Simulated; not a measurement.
# Electron bands of Cs₃Pb₂Cl₇

A slab with the composition Cs₃Pb₂Cl₇, 11.6 Å thick, with a = 5.605 Å in the plane. The plot shows bands calculated with the PBE functional and spin–orbit coupling (a plane-wave cutoff of 420 eV and 8 × 8 × 1 k-points). Zero is the top of the valence band.

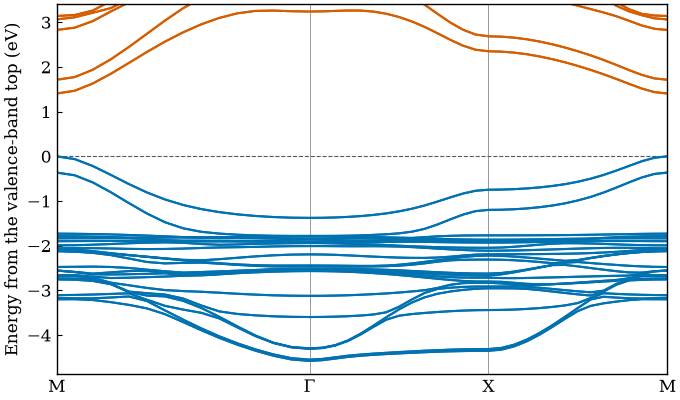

Both band edges lie at M on this path. The gap is 1.41 eV and direct on this path, to within 0.01 eV. The top valence bands (21 of them) reach down to −4.6 eV. PBE as a rule gives too small a gap, so the measured one is probably larger.

Cost of the run (SCF and bands, PBE, spin-orbit, Cs3Pb2Cl7, 12 atoms, k-mesh 8×8×1, cutoff 420 eV): 17 min of wall time on 4 threads of Intel Xeon at 2.50GHz (Skylake/Cascade Lake), shared host.
